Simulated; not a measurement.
# Which axis? Three views of Ta₅Ge₃

Ta₅Ge₃ (space group I4/mcm, No. 140), with a = 6.599 Å and c = 11.968 Å. The picture shows the structure after relaxing cell and atoms with PBEsol.

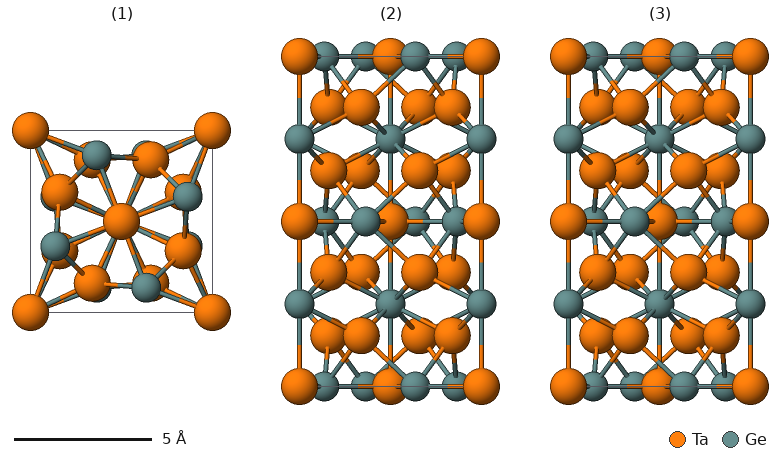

## Questions

1. Which panel looks down c?

## Answers

1. Panel (1). Down c the outline of a tetragonal cell is a square, 6.60 Å on a side. The other two show rectangles of 6.60 by 11.97 Å.

Atoms that lie behind one another merge in such a view: the 53 balls drawn show at 43 places down a, 43 places down b and 21 places down c.

Whether Ta₅Ge₃ takes this structure at room conditions isn't tested here.

Measured cost: 3.4 min on 4 threads of Arm Neoverse V1, shared host (cell relaxation, PBEsol, Ta5Ge3, 16 atoms, k-mesh 8×8×8, cutoff 420 eV).
